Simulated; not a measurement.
# How the lattice of Ca takes up heat

Ca in the cubic space group Im3̄m, with a = 4.226 Å. The phonons behind the curve were computed with LDA by density-functional perturbation theory on 4 × 4 × 4 wavevectors (a plane-wave cutoff of 980 eV and 12 × 12 × 12 k-points).

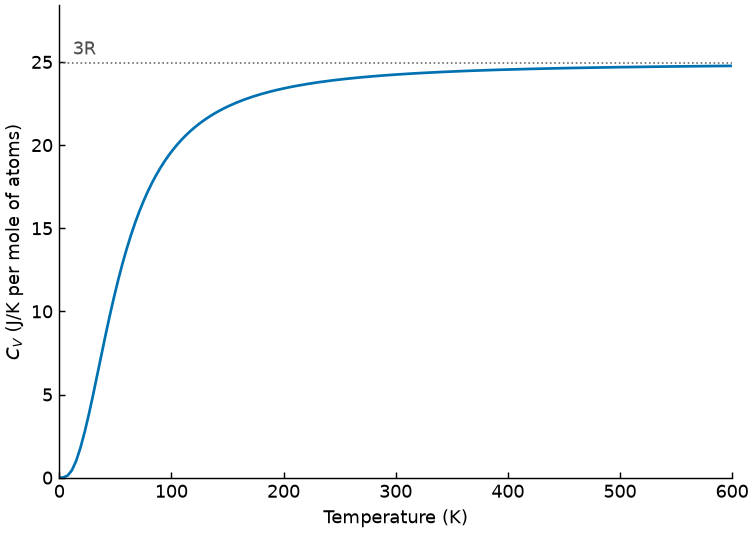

At 300 K the heat capacity is 24.2 J/K per mole of atoms, 97 % of the classical 3R = 24.9. It passes half of the classical value at 55 K. The highest phonon frequency is 177 cm⁻¹, which corresponds to 255 K: far below that temperature the stiffest modes are hardly excited. The calculation is harmonic and at constant volume, so a measured heat capacity at constant pressure lies somewhat higher at high temperature.

This is not the usual form of Ca, which has the space group Fm3̄m.

Cost of the run (DFPT phonons and electron-phonon coupling, LDA, Ca, 1 atom, k-mesh 12×12×12, cutoff 979.6 eV, q-mesh 4×4×4): 3 min of wall time on 4 threads of Intel Xeon Platinum 8488C (Sapphire Rapids), shared host.
